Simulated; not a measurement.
# Charge state +2 of Sb_Ca in CaO (Fm-3m), part 2 of 2

How does the lattice of CaO (Fm-3m) respond to Sb_Ca at charge +2, and which states lie at the filling edge? The model is a cell of 54 host atoms with 1 Ca taken out and 1 Sb put in.

Plane-wave PAW DFT, r2SCAN; relaxation and single points of a defect supercell at fixed charge in a uniform background.

So far: The structure; Relaxing the atoms, r2SCAN.

### 3. Single point

Level of this step: plane-wave PAW DFT, r2SCAN; single point of a charged defect supercell on the structure relaxed with r2SCAN; PAW set soft_1.

The relaxed structure is kept and the sampling changed to a 2×2×2 shifted mesh. This run also reports how far each state near the gap is spread, and the spin density at the nuclei.

The sampling is now a 2×2×2 shifted mesh.

qp2_M1.point/input.yaml reads:

```yaml
crystal:
  checkpoint: "../qp2_M1.relax.run"
  host: checkpoint
total_charge: 2
basis:
  ecutwfc: 500
  xc_grid: 2
hamiltonian:
  xc: r2scan
  pseudopotentials: { kind: paw, paw: { folder: soft_1 } }
kpoints:
  mp_grid: { grid: [2, 2, 2], shift: [0.5, 0.5, 0.5] }
magnetization:
  spin_polarized: true
  initial_magnetization: 1
  spin_locking: { lock_magnetization: hard }
scf:
  occupations: { method: fermi_dirac, width: 0.01 }
  max_iter: 80
output:
  forces: true
  eigenvalues: true
  charged_corrections:
    epsilon: 3.85
    static_epsilon: 16.67
    defect_position: [0.666667, 0.666667, 0.333333]
  eigenstates: { localisation: true }
  populations: true
  efg: {}
checkpoint:
  read: "../qp2_M1.relax.run"
  write: "../qp2_M1.point.run"
  compress: false
  write_wavefunctions: false
  write_every: 100000
```

The run is started by

```console
$ dft run input.yaml --threads 4 --pin off --max-ram 15073MiB --backend cpu --events-out ev --progress --plain --runs-dir out
```

Numbers of over 12 decimals in the logs are rounded to 6 here.

Log:

```text
[...]
crystal.checkpoint: the structure is that of <dir>, a `relax` run, at its step 5: its result, under r2scan at a charge of 2 e; 54 atoms read, 0 with a starting moment; crystal.structure_sha256 for this input is
Sb: output.efg is read without spin–orbit coupling, which moves field gradients at and beside such atoms by some per cent and up to a factor of two; PAW files take it under magnetization.noncollinear and magnetization.spin_orbit
[...]
Crystal: 54 atoms, lattice volume = 744.345 Å³
Basis set: ecut = 500 eV, 18883 PW (Γ), exchange–correlation on 150×150×150 points (8 copies of the dense FFT grid, shifted against one another)
Bands: 272, of which v1, the nominal top of the filled ones, is band 218 counted from 1 (217 counted from 0)
Symmetry: 1 space group operations
[...]
k-points: 4 of 8 (time reversal used)
[...]
Stability of the state it starts from, as read at its close in the collinear treatment: not read, because the mixer in use, unlike msr1, does not test its closes by its own steps (another_mixer); its run was given moments
Starting moments: Σ|m| = 1 μB on 54 of 54 sites; this step starts from the density that it was given
[...]
SCF iter   8: F=-69331.976759 eV  HF=-69331.976759 eV  |F-HF|=5.60e-9  |Δ(HF+E_count)|=  5.82e-11  Δρ=1.06e-6 (↑1.06e-6 ↓1.00e-6)  dr2=1.94e-8  dr2_τ=3.63e-10  dr2_m=3.93e-10  M=1.000 μB ∫|m|=1.181 μB  ethr=1.84e-11  ⟨swp⟩=3.2  Hψ=5215  notcnv=0
SCF 1 converged in 8 iterations: F = -69331.976759 eV  dr2 = 1.94e-8
[...]
this state was not tested for a lower state beside it, because the mixer in use, unlike msr1, does not test its closes by its own steps (another_mixer; see scf.mixing.algorithm and scf.lower_state_search)
SCF converged after 8 iterations
Magnetization: 1.0000 μB (218.0000 up, 217.0000 down)
Absolute magnetization: 1.1420 μB (∫|ρ↑−ρ↓|, with the PAW one-centre terms)
[...]
Per-site moments (μB) at R_I (Å): [(0.00337697, 0.979381), (0.00185009, 0.982824), (-4.867015803276591e-5, 0.990989), [... 51 left out ...]
Free energy (F): -69331.976759 eV
[...]
Internal energy: -69331.976759 eV  (E = F + TS)
E sigma→0 (E₀):  -69331.976759 eV
Fermi energy:    9.769090 (↑ 10.815127, ↓ 8.783060) eV
[...]
--- Forces (eV/Å), atoms counted from 1 ---
  atom   1  Ca     0.00143803     0.00425559    -0.00644671
  atom   2  O      0.00672225    -0.00948039    -0.00461100
  [... 18 atoms left out ...]
  atom  21  Ca    -0.01748152     0.01196281     0.00181377
  [... 6 atoms left out ...]
  atom  28  O     -0.00356046    -0.00737480    -0.06936173
  [... 3 atoms left out ...]
  atom  32  O     -0.00225447    -0.06936339    -0.00668028
  [... 1 atom left out ...]
  atom  34  O      0.06131077     0.00722041     0.00734630
  [... 2 atoms left out ...]
  atom  37  Ca     0.00147917     0.01368681    -0.01766190
  [... 1 atom left out ...]
  atom  39  Ca    -0.00451885    -0.00089752    -0.00318808
  [... 4 atoms left out ...]
  atom  44  O     -0.07324052    -0.00830530    -0.00791123
  [... 1 atom left out ...]
  atom  46  O      0.01012135     0.06081900     0.00536419
  [... 3 atoms left out ...]
  atom  50  O      0.00917210     0.00999866     0.06476495
  atom  51  Sb     0.00056392    -0.00548208     0.01564506
  [... 3 atoms left out ...]
  max |Σ_I F_I| component: 2.38e-2 eV/Å
--- PAW observables at the nuclei: V_zz in 10²¹ V/m², potentials from the cell's mean, atoms counted from 1 ---
  [... 40 lines on atoms farther from the defect left out ...]
  atom  21  Ca V_zz =    +1.341942   η = 0.6247   by run symmetry: allowed
            electrostatic potential = -2216.983172 V   contact ρ = 41613.905403 e/Å³   contact ρ_s (e/Å³): all electrons -0.001245, valence -0.000638
  [... 12 lines on atoms farther from the defect left out ...]
  atom  28  O  V_zz =    +7.412893   η = 0.0012   by run symmetry: allowed
[...]
atom  32  O  V_zz =    +7.463793   η = 0.0016   by run symmetry: allowed
[...]
atom  34  O  V_zz =    +7.238277   η = 0.0010   by run symmetry: allowed
[...]
atom  37  Ca V_zz =    +1.351031   η = 0.5787   by run symmetry: allowed
[...]
atom  39  Ca V_zz =    +1.325494   η = 0.6712   by run symmetry: allowed
[...]
atom  44  O  V_zz =    +7.490368   η = 0.0012   by run symmetry: allowed
[...]
atom  46  O  V_zz =    +7.252944   η = 0.0014   by run symmetry: allowed
[...]
atom  50  O  V_zz =    +7.308510   η = 0.0011   by run symmetry: allowed
[...]
atom  51  Sb V_zz =    -0.074658   η = 0.4638   by run symmetry: allowed
[...]
--- Charged-cell corrections in eV (Makov–Payne, q = +2.000 e, ε = 3.850 of the electrons, 16.670 with the ions) ---
[...]
E_corr1          = +2.383980  (monopole, q²α_M/2εL)
  F Makov-Payne    = n/a  (the rows are of the electrons' constant alone; dft place-levels tells what screens the charge)
[...]
--- Band table (eV; the first three rows and the last of 8) ---
[...]
[... further k-points left out ...]
--- Löwdin populations: 54 sites ---
  site symbol       q [e]    m [muB]
     0     Ca      8.3281     0.0033
     1      O      7.3596     0.0020
  [... 18 atoms left out ...]
    20     Ca      8.3304     0.0016
  [... 6 atoms left out ...]
    27      O      7.1696     0.1049
  [... 3 atoms left out ...]
    31      O      7.1687     0.1031
  [... 1 atom left out ...]
    33      O      7.1751     0.1116
  [... 2 atoms left out ...]
    36     Ca      8.3304     0.0016
  [... 1 atom left out ...]
    38     Ca      8.3306     0.0015
  [... 4 atoms left out ...]
    43      O      7.1678     0.1021
  [... 1 atom left out ...]
    45      O      7.1744     0.1106
  [... 3 atoms left out ...]
    49      O      7.1732     0.1091
    50     Sb     13.3741     0.2619
  [... 3 atoms left out ...]
  spilling = 0.017098 (of n_electrons = 435.000000)
```

Run time: 4 min. Hardware: 4 threads of Arm Neoverse V1, shared host; peak memory 5.3 GiB; 15 min of CPU time.

Under r2SCAN at a 2×2×2 shifted mesh the largest force component on this structure is 0.07 eV/Å.

From eigenstates.tsv, first k-point; energies on the run's zero. The participation number counts the atoms that a state is spread over, of 54; bands count from 0.

| spin | band | energy (eV) | occupation | participation | largest share on | share |
| --- | --- | --- | --- | --- | --- | --- |
| down | 211 | 7.295 | 1.00 | 17.7 | O26 | 0.11 |
| down | 212 | 7.295 | 1.00 | 17.7 | O26 | 0.11 |
| down | 213 | 7.303 | 1.00 | 17.7 | O20 | 0.08 |
| down | 214 | 7.404 | 1.00 | 21.5 | O52 | 0.07 |
| down | 215 | 7.542 | 1.00 | 22.2 | O52 | 0.06 |
| down | 216 | 7.542 | 1.00 | 22.2 | O52 | 0.06 |
| down | 217 | 10.017 | 0.00 | 8.5 | Sb51 | 0.25 |
| down | 218 | 12.355 | 0.00 | 43.4 | Ca29 | 0.04 |
| down | 219 | 12.356 | 0.00 | 43.4 | Ca7 | 0.04 |
| down | 220 | 12.396 | 0.00 | 43.7 | Ca7 | 0.04 |
| down | 221 | 12.800 | 0.00 | 43.6 | Ca7 | 0.03 |
| up | 212 | 7.291 | 1.00 | 17.5 | O26 | 0.11 |
| up | 213 | 7.298 | 1.00 | 17.4 | O20 | 0.09 |
| up | 214 | 7.398 | 1.00 | 21.1 | O52 | 0.07 |
| up | 215 | 7.535 | 1.00 | 21.7 | O52 | 0.07 |
| up | 216 | 7.535 | 1.00 | 21.7 | O52 | 0.07 |
| up | 217 | 9.438 | 1.00 | 8.1 | Sb51 | 0.25 |
| up | 218 | 12.350 | 0.00 | 43.3 | Ca29 | 0.04 |
| up | 219 | 12.350 | 0.00 | 43.3 | Ca7 | 0.04 |
| up | 220 | 12.388 | 0.00 | 43.7 | Ca7 | 0.04 |
| up | 221 | 12.792 | 0.00 | 43.8 | Ca7 | 0.03 |
| up | 222 | 12.837 | 0.00 | 42.3 | Ca7 | 0.04 |

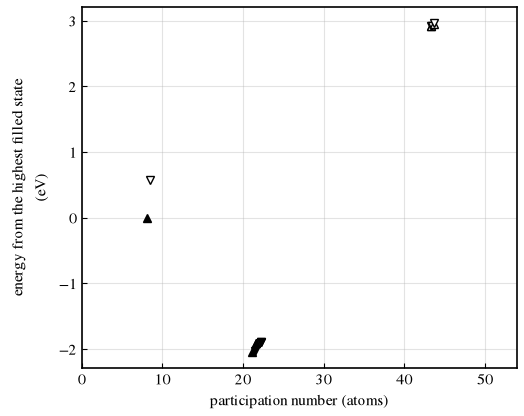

States next to the filling edge at the first k-point: energy against spread. Filled marks are occupied, open marks empty; triangles up and down are the spins.

Under r2SCAN at the first k-point of a 2×2×2 shifted mesh, the highest filled state is spin up, spread over 8 of 54 atoms, and the lowest empty one, 0.58 eV above it, is spin down, spread over 9 of 54 atoms.

Löwdin populations of the atoms near the centre, and their excess over far atoms of the same element, which can also hold differences between inequivalent host sites (the log counts sites from 0):

| atom | distance from the centre (Å) | electrons | excess |
| --- | --- | --- | --- |
| Sb51 | 0.01 | 13.374 | - |
| O32 | 2.20 | 7.169 | -0.190 |
| O44 | 2.20 | 7.168 | -0.191 |
| O28 | 2.21 | 7.170 | -0.190 |
| O50 | 2.22 | 7.173 | -0.186 |
| O34 | 2.23 | 7.175 | -0.184 |
| O46 | 2.23 | 7.174 | -0.185 |
| Ca39 | 3.42 | 8.331 | -0.001 |

The largest moments in the atoms' spheres: Sb51 0.16, O34 0.11, O46 0.10, O50 0.10, O28 0.10, O32 0.10 μB.

Isotropic hyperfine couplings from the contact spin densities (Fermi contact term with core polarisation, no dipolar part), the largest:

| atom | isotope | distance from the centre (Å) | contact spin density (e/Å³) | A (MHz) |
| --- | --- | --- | --- | --- |
| Sb51 | 121Sb | 0.01 | 95.2 | 15186.2 |
| O34 | 17O | 2.23 | 0.808 | -72.6 |
| O46 | 17O | 2.23 | 0.802 | -72.0 |
| O50 | 17O | 2.22 | 0.791 | -71.1 |
| O28 | 17O | 2.21 | 0.767 | -68.9 |
| O32 | 17O | 2.20 | 0.754 | -67.7 |
| O44 | 17O | 2.20 | 0.748 | -67.2 |
| Ca23 | 43Ca | 4.82 | 0.0936 | -4.2 |
| Ca11 | 43Ca | 4.82 | 0.0930 | -4.2 |
| Ca1 | 43Ca | 4.82 | 0.0907 | -4.0 |

From the caveats of place-levels on the r2SCAN run of this state at a 2×2×2 shifted mesh, each cut to its opening words:

- charge +2 (1 μB): it parts from the run at its places by a charge that spreads by about 2.3 Å along one vector (1.4 Å or more is wide), by its potential at epsilon 3.85, taken [...]
- charge +2 (1 μB): its alignment with the host at atomic sites is doubtful: the cell is too small to show whether the defect's potential has decayed: take a larger one
- charge +2 (1 μB): flagged: stability check not made

### 4. Summary of results

```yaml
charge: +2
total_moment: 1.00 μB, locked in the input
energy_gained_in_the_first_finished_relaxation_of_this_state_as_set_up: 1.85 eV, from the randomly displaced start
largest_displacement_from_the_ideal_sites: 0.20 Å
neighbours_of_sb51: O 2.19, O 2.20, O 2.20, O 2.22, O 2.23, O 2.23 Å
correction_by_place_levels_image_charge_and_alignment_r2scan: 0.93 eV
move_of_sb51_off_its_site: 0.01 Å
highest_filled_state_at_the_first_k_point: spin up, spread over 8 of 54 atoms
lowest_empty_state_at_the_first_k_point: 0.58 eV above it, spin down, spread over 9 of 54 atoms
largest_moment_in_an_atom_s_sphere: 0.16 μB on Sb51
largest_contact_hyperfine_coupling: 15186 MHz (121Sb, Sb51)
```

**Reading.** At charge +2 the cell relaxes by 1.85 eV from its start (a figure that depends in part on that start) in its first finished relaxation; after the last one (r2SCAN) atoms stand up to 0.20 Å from the ideal sites; at the first k-point the highest filled state is spread over 8 of 54 atoms and the lowest empty one lies 0.58 eV above it. place-levels (r2SCAN) holds charge +2 at 1 μB, and puts (+2/+1) at 1.27 eV above the valence top, with a gap of 4.20 eV. The energy fell by 1.851 eV from the randomly displaced start; against the sites as typed, O44 ends farthest off, by 0.20 Å, once the mean shift is taken out. Against a neutral run at the same places, place-levels reads the difference in charge as wide (2.26 Å where it is widest against the cell, wide from 1.44 Å); the carrier so read can be that of either run. Keep in mind: r2SCAN makes the gap too small and tends to spread out bound carriers; spin–orbit coupling, which can matter with heavy atoms, is left out.

[Logs are printed without paths, hosts, clocks, repeated set-up lines and the standing remarks that a program may print on its own settings, such as how far it seeks lower states.]

[Hosts, paths, dates, database ids (printed as entryN), source tags and the programs' standing remarks are cut or masked in the printed files.]

[A defect's name tells the site on which it was built; relaxed atoms can leave that site.]

[For some hosts the program warned that the k-mesh of the response run may be too coarse for force constants and the static dielectric constant; such warnings are not shown here.]
